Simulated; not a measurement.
# N_C-V_Si (Si site 1) axial in SiC (P6_3mc), charge 0, part 2 of 3

Aim: the structure, spin and electronic states of N_C-V_Si (Si site 1) axial in SiC (P6_3mc) with charge 0. The model is a cell of 96 host atoms with 1 site emptied and 1 N put on a site of the host.

Plane-wave PAW DFT, PBE; relaxation and single points of a defect supercell.

So far: The structure; Relaxing the atoms, PBE.

### 2. Relaxing the atoms, PBE (continued)

Level of this step: plane-wave PAW DFT, PBE; relaxation of all atoms of a defect supercell.

The steps of the relaxation:

```csv
step,energy less that of the first step (eV),largest force component (eV/Å)
1,0.0000,2.5526
2,-2.6943,1.3073
3,-3.5951,0.5430
4,-3.6107,0.2301
5,-3.6164,0.0070
6,-3.6164,0.0071
```

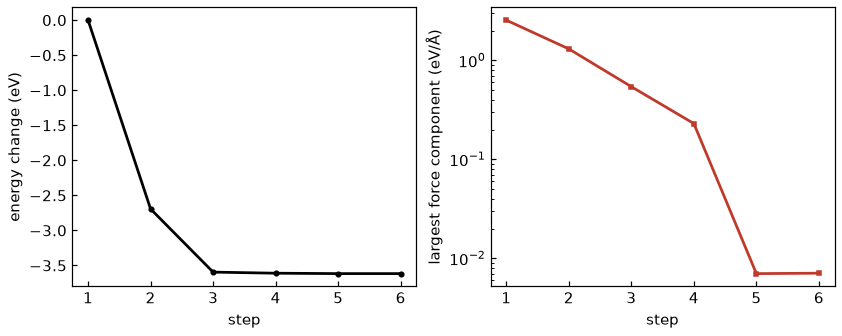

Energy and largest force along the relaxation.

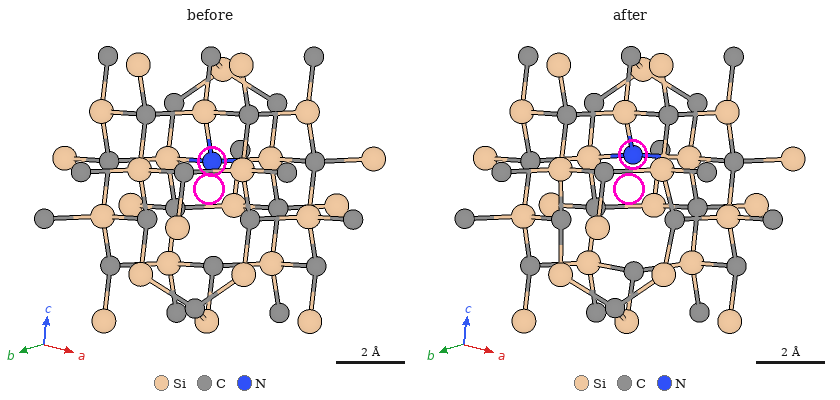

Before and after: the atoms that start within 5 Å of the centre. N87, which moves most, is ringed if it is among them. A ring with no atom in it marks the empty centre.

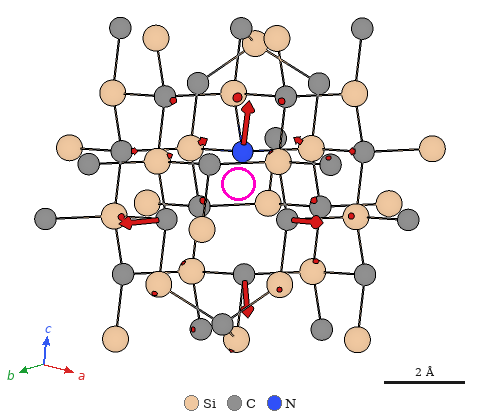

Displacements in the relaxation from the typed sites near the centre, exaggerated; the longest in the cell stands for 0.23 Å. A ring marks the centre wherever it is empty.

The atoms that moved most (Å, from the sites as typed, ahead of the random displacement):

```
atom      dx      dy      dz  length
 N87   0.002   0.001   0.230   0.230
 C67   0.162  -0.104  -0.076   0.207
 C91  -0.009   0.193  -0.076   0.207
 C45  -0.158  -0.092  -0.076   0.198
Si78   0.041  -0.020   0.013   0.047
 Si9   0.003   0.046   0.012   0.047
Si79  -0.038  -0.022   0.015   0.047
 C17   0.020   0.027   0.002   0.033
```

The largest force component ends at 0.0071 eV/Å, within the tolerance of 0.01 eV/Å. The energy fell by 3.62 eV, counted from the randomly displaced start.

Neighbours of the ideal centre at the end:

```
atom  distance (Å)
 N87         1.179
 Si9         2.361
Si78         2.361
Si79         2.366
 C45         2.570
 C67         2.579
 C91         2.579
 C17         3.204
 C42         3.204
 C65         3.209
 C18         3.209
 C89         3.209
 C88         3.210
 Si2         3.222
Si27         3.222
Si50         3.223
```

### 3. Levels and charges at this geometry

This run also reports how far each state near the gap is spread, and the spin density at the nuclei.

q0_M1.point/input.yaml

```yaml
crystal:
  checkpoint: "../q0_M1.relax_smeared.run"
  host: checkpoint
basis:
  ecutwfc: 420
  xc_grid: 2
hamiltonian:
  xc: pbe
kpoints:
  mp_grid: { grid: [1, 1, 1] }
magnetization:
  spin_polarized: true
  initial_magnetization: 1
  spin_locking: { lock_magnetization: hard }
scf:
  occupations: { method: fermi_dirac, width: 0.01 }
  max_iter: 60
output:
  forces: true
  eigenvalues: true
  charged_corrections:
    epsilon: [7.02, 7.02, 7.32]
    static_epsilon: [10.34, 10.34, 11.03]
    defect_position: [0.5, 0.5, 0.593574]
  eigenstates: { localisation: true }
  populations: true
  efg: {}
  band_densities: [{ bands: [v1, v1] }, { bands: [c1, c1] }]
  write_density: true
  write_potential: true
  volumetric_format: npy
checkpoint:
  read: "../q0_M1.relax_smeared.run"
  write: "../q0_M1.point.run"
  compress: false
  write_wavefunctions: false
  write_every: 100000
```

On the command line:

```sh
$ dft run input.yaml --threads 4 --pin off --max-ram 9420MiB --backend cpu --events-out ev --progress --plain --runs-dir out
```

Numbers of over 12 decimals in the logs are rounded to 6 here.

Log:

```text
[...]
Warning: at least one further symmetry operation maps every atom of the structure, as the run holds it, onto an atom to within 2.26e-5 (fractional), and is not used: no operation is sought that the atoms, as the run holds them, miss by more than 2.00e-5, [...]
crystal.checkpoint: the structure is that of <dir>, a `relax` run, at its step 6: its result, under pbe at a charge of 0 e; 95 atoms read, 0 with a starting moment; crystal.structure_sha256 for this input is
[...]
Crystal: 95 atoms, lattice volume = 1007.783 Å³
Basis set: ecut = 420 eV, 19671 PW (Γ), exchange–correlation on 144×144×144 points (8 copies of the dense FFT grid, shifted against one another)
Bands: 286, of which v1, the nominal top of the filled ones, is band 191 counted from 1 (190 counted from 0)
Symmetry: 1 space group operations
[...]
k-points: 1
[...]
Starting moments: Σ|m| = 1 μB on 95 of 95 sites; this step starts from the density that it was given
[...]
SCF iter   1: F=—  HF=-42075.522181 eV  |F-HF|=—  |Δ(HF+E_count)|=         —  Δρ=5.50e-7 (↑3.33e-7 ↓5.50e-7)  dr2=7.53e-9  dr2_m=9.92e-10  M=1.000 μB ∫|m|=2.513 μB  β_m=0.30  ethr=6.27e-12  ⟨swp⟩=5.5  Hψ=1334  notcnv=0
[...]
SCF iter   2: F=-42075.522181 eV  HF=-42075.522181 eV  |F-HF|=8.73e-10  |Δ(HF+E_count)|=  2.91e-10  Δρ=3.59e-7 (↑2.78e-7 ↓3.59e-7)  dr2=2.17e-9  dr2_m=6.66e-10  M=1.000 μB ∫|m|=2.513 μB  ethr=1.98e-12  ⟨swp⟩=6.5  Hψ=2397  notcnv=0
SCF 1 converged in 2 iterations: F = -42075.522181 eV  dr2 = 2.17e-9
[...]
SCF converged after 2 iterations
Magnetization: 1.0000 μB (191.0000 up, 190.0000 down)
Absolute magnetization: 2.5185 μB (∫|ρ↑−ρ↓|, with the PAW one-centre terms)
[...]
Per-site moments (μB) at R_I (Å): [(0.000202755, 0.780181), (0.000520132, 0.763474), (0.000195171, 0.759379), [... 92 left out ...]
Free energy (F): -42075.522181 eV
[...]
Internal energy: -42075.522181 eV  (E = F + TS)
E sigma→0 (E₀):  -42075.522181 eV
Fermi energy:    9.635584 (↑ 9.677037, ↓ 9.552179) eV
[...]
--- Forces (eV/Å), atoms counted from 1 ---
  atom   1  Si     0.00057964    -0.00108211     0.00187732
  atom   2  Si    -0.00031392     0.00141629    -0.00050845
  [... 6 atoms left out ...]
  atom   9  Si    -0.00229309    -0.00099617     0.00373994
  [... 7 atoms left out ...]
  atom  17  C     -0.00263641     0.00078003     0.00122532
  [... 24 atoms left out ...]
  atom  42  C      0.00025316    -0.00361183    -0.00059845
  [... 2 atoms left out ...]
  atom  45  C     -0.00297677    -0.00074432    -0.00189453
  [... 19 atoms left out ...]
  atom  65  C     -0.00083808    -0.00106927     0.00216406
  [... 1 atom left out ...]
  atom  67  C      0.00260564    -0.00202905    -0.00002317
  [... 10 atoms left out ...]
  atom  78  Si    -0.00149280    -0.00211284     0.00227176
  atom  79  Si     0.00041118    -0.00128063     0.00253093
  [... 7 atoms left out ...]
  atom  87  N      0.00078018     0.00276978     0.00571657
  [... 3 atoms left out ...]
  atom  91  C      0.00116908     0.00428040    -0.00090009
  [... 4 atoms left out ...]
  max |Σ_I F_I| component: 2.07e-5 eV/Å
--- PAW observables at the nuclei: V_zz in 10²¹ V/m², potentials from the cell's mean, atoms counted from 1 ---
  [... 16 lines on atoms farther from the defect left out ...]
  atom   9  Si V_zz =    +1.748004   η = 0.2637   by run symmetry: allowed
            electrostatic potential = -1361.216619 V   contact ρ = 12806.533219 e/Å³   contact ρ_s (e/Å³): all electrons +0.011054, valence +0.011034
  [... 14 lines on atoms farther from the defect left out ...]
  atom  17  C  V_zz =    +0.307573   η = 0.3271   by run symmetry: allowed
[...]
atom  42  C  V_zz =    +0.307202   η = 0.3273   by run symmetry: allowed
[...]
atom  45  C  V_zz =    +4.341076   η = 0.0561   by run symmetry: allowed
[...]
atom  65  C  V_zz =    +0.304076   η = 0.2742   by run symmetry: allowed
[...]
atom  67  C  V_zz =    +3.464638   η = 0.0670   by run symmetry: allowed
[...]
atom  78  Si V_zz =    +1.751004   η = 0.2622   by run symmetry: allowed
[...]
atom  79  Si V_zz =    +1.744945   η = 0.2549   by run symmetry: allowed
[...]
atom  87  N  V_zz =    -5.188182   η = 0.0035   by run symmetry: allowed
[...]
atom  91  C  V_zz =    +3.464729   η = 0.0671   by run symmetry: allowed
[...]
--- Band table (eV) ---
[...]
--- Löwdin populations: 95 sites ---
  site symbol       q [e]    m [muB]
     0     Si      2.9379    -0.0007
     1     Si      2.9311     0.0146
  [... 6 atoms left out ...]
     8     Si      2.8536     0.0005
  [... 7 atoms left out ...]
    16      C      4.9740    -0.0034
  [... 24 atoms left out ...]
    41      C      4.9739    -0.0034
  [... 2 atoms left out ...]
    44      C      4.7631    -0.5639
  [... 19 atoms left out ...]
    64      C      4.9740     0.0044
  [... 1 atom left out ...]
    66      C      4.7860     0.6692
  [... 10 atoms left out ...]
    77     Si      2.8536     0.0006
    78     Si      2.8525    -0.0019
  [... 7 atoms left out ...]
    86      N      5.8895     0.0130
  [... 3 atoms left out ...]
    90      C      4.7860     0.6692
  [... 4 atoms left out ...]
  spilling = 0.009931 (of n_electrons = 381.000000)
--- Band densities, each state counted as filled ---
  window                                       electrons  max residual (eV)  cut levels
  bands: [v1, v1]                    1.000000 + 1.000000             1.4e-5           0
  bands: [c1, c1]                    1.000000 + 1.000000             1.7e-5           0
```

It took 24 s on 4 threads of Arm Neoverse V1, shared host; peak memory 1.7 GiB; 91 s of CPU time.

States next to the filling edge at the first k-point, on the run's own zero (eigenstates.tsv). The participation number counts the atoms that a state is spread over, of 95; bands count from 0.

```csv
spin,band,energy (eV),occupation,participation,largest share on,share
down,184,8.414,1.00,54.8,C37,0.04
down,185,8.438,1.00,63.1,C39,0.03
down,186,8.718,1.00,14.3,C45,0.24
down,187,9.027,1.00,65.9,C47,0.03
down,188,9.048,1.00,64.3,C70,0.03
down,189,9.166,1.00,46.9,C45,0.08
down,190,9.938,0.00,8.6,C67,0.22
down,191,10.380,0.00,5.6,C67,0.29
down,192,11.411,0.00,80.2,Si75,0.02
down,193,11.413,0.00,80.8,Si28,0.02
down,194,11.437,0.00,72.1,Si9,0.03
up,185,8.417,1.00,52.1,C15,0.04
up,186,8.596,1.00,19.3,N87,0.14
up,187,8.955,1.00,40.4,C67,0.08
up,188,9.030,1.00,63.3,C47,0.03
up,189,9.125,1.00,57.8,N87,0.06
up,190,9.333,1.00,11.9,C67,0.19
up,191,10.021,0.00,3.8,C45,0.50
up,192,11.409,0.00,80.8,Si75,0.02
up,193,11.410,0.00,79.6,Si77,0.02
up,194,11.430,0.00,72.3,Si9,0.03
up,195,11.579,0.00,77.4,Si56,0.02
```

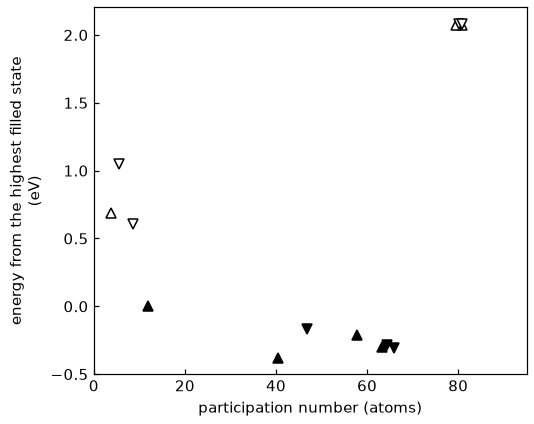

States next to the filling edge at the first k-point: energy against spread. Filled marks are occupied, open marks empty; triangles up and down are the spins.

Under PBE at the zone centre alone, the highest filled state is spin up, spread over 12 of 95 atoms, and the lowest empty one, 0.60 eV above it, is spin down, spread over 9 of 95 atoms.

Valence electrons by atom (Löwdin), nearest atoms first, with the excess over far atoms of the same element, which can also hold differences between inequivalent host sites (the log counts sites from 0):

```
atom  distance from the centre (Å)  electrons  excess
 N87                          1.18      5.889       -
 Si9                          2.36      2.854  -0.090
Si78                          2.36      2.854  -0.090
Si79                          2.37      2.853  -0.091
 C45                          2.57      4.763  -0.211
 C67                          2.58      4.786  -0.188
 C91                          2.58      4.786  -0.188
 C17                          3.20      4.974   0.000
```

The largest moments in the atoms' spheres: C67 0.34, C91 0.34, C45 -0.28, C69 0.04, C21 0.04, C68 0.02 μB.

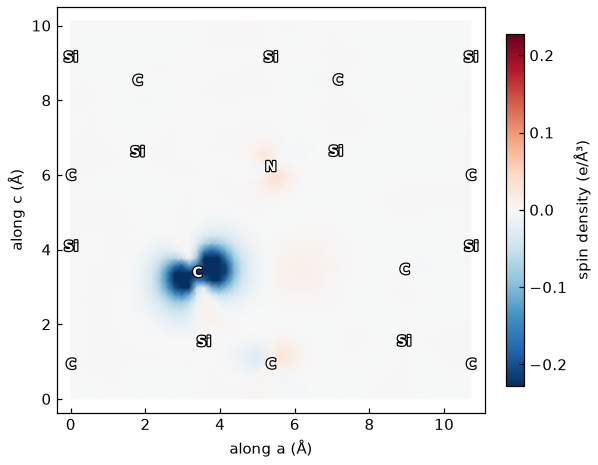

Spin density in the ac plane at fractional y = 0.500, through the centre, with atoms of Si and C and N within 0.45 Å of it.

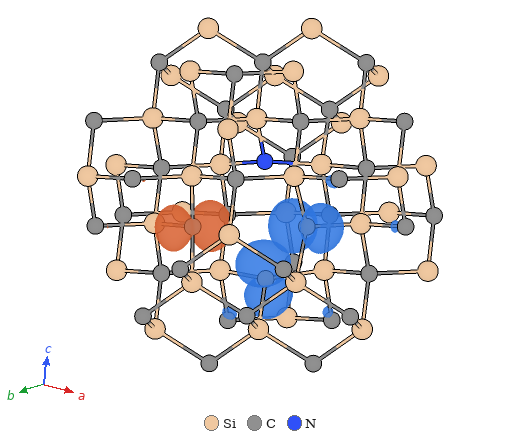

Surfaces of spin density = ±0.055 e/Å³, which hold about 50 % of the integral of its size. The two colours are the two signs. Atoms within 5.5 Å of the centre are drawn.

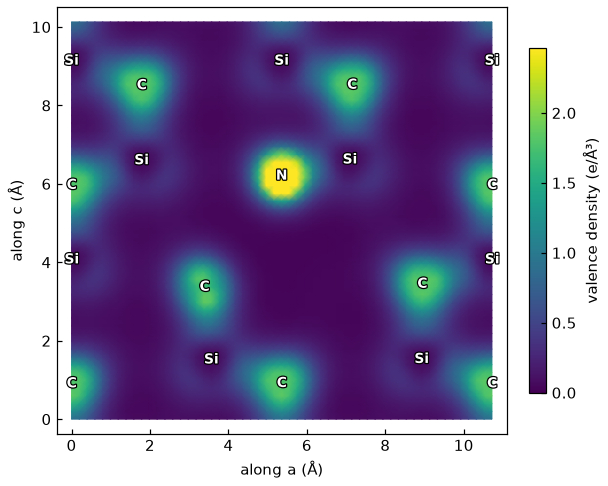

Valence density in the ac plane at fractional y = 0.500, through the centre, with atoms of Si and C and N within 0.45 Å of it. It is the smooth field of the valence electrons, not physical close to the nuclei.

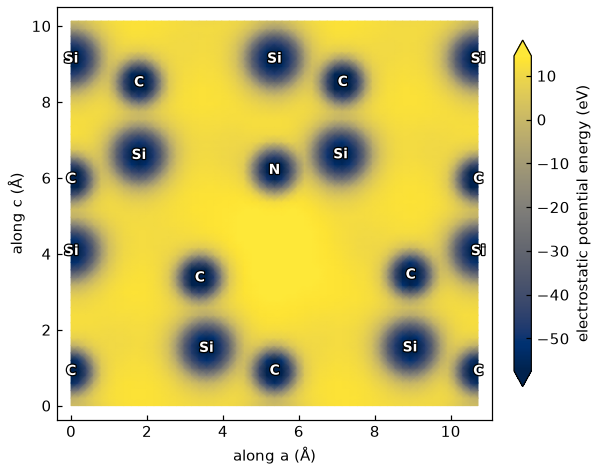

Electrostatic potential energy in the ac plane at fractional y = 0.500, through the centre, with atoms of Si and C and N within 0.45 Å of it. With pseudopotentials it is smooth inside the atoms' cores, unlike the true potential.

[end of part 2 of 3]

[Logs are printed without paths, hosts, clocks, repeated set-up lines and the standing remarks that a program may print on its own settings, such as how far it seeks lower states.]

[Hosts, paths, dates, database ids (printed as entryN), source tags and the programs' standing remarks are cut or masked in the printed files.]

[A defect's name tells the site on which it was built; relaxed atoms can leave that site.]

[For some hosts the program warned that the k-mesh of the response run may be too coarse for force constants and the static dielectric constant; such warnings are not shown here.]
